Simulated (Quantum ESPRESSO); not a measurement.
# Magnetism of MnHg against volume

MnHg in the cubic space group Pm3̄m, a = 3.315 Å. Three magnetic states were followed over a range of volumes, computed with PBE in Quantum ESPRESSO (a plane-wave cutoff of 544 eV and 8 × 8 × 8 k-points); the cell was scaled and nothing relaxed.

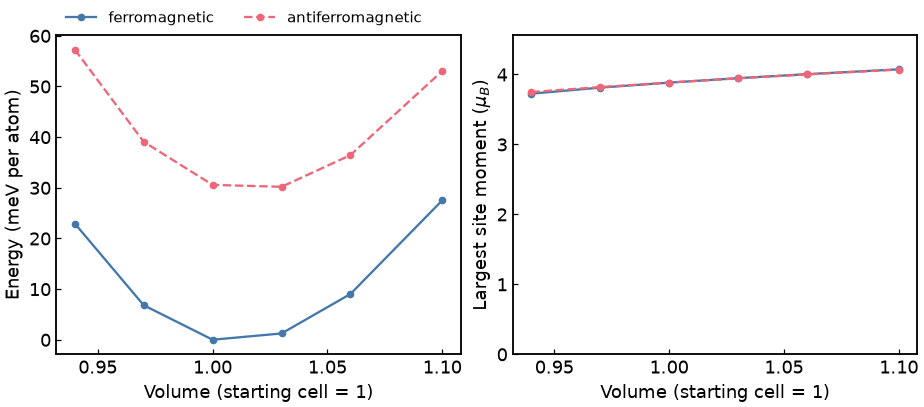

In the antiferromagnetic state 4 of 6 magnetic neighbours at 3.31 Å are antiparallel. Of the states tried, the ferromagnetic one is lowest at every volume. In the ferromagnetic state the largest moment grows from 3.72 to 4.07 μB as the cell expands from 0.94 to 1.10. A run without spin lies far above, by 713 meV per atom in the starting cell, and isn't drawn. Whether the real crystal orders in this way isn't compared here.

Wall times in the study that this comes from, which may hold more runs than are used here (Quantum ESPRESSO's pw.x, SCF, MnHg, cutoff 544.2 eV), all on 2 MPI ranks of Arm Neoverse V2, shared host:

| level | atoms | k-mesh | runs | wall time |
| --- | --- | --- | --- | --- |
| PBE, spin-polarised | 2 | 8×8×8 | 6 | 12 to 16 s each |
| PBE, spin-polarised | 4 | 8×4×8 | 6 | 73 s to 1.8 min each |
| PBE | 2 | 8×8×8 | 6 | 5.9 to 8.5 s each |

[This study's Quantum ESPRESSO runs used version 7.5.]
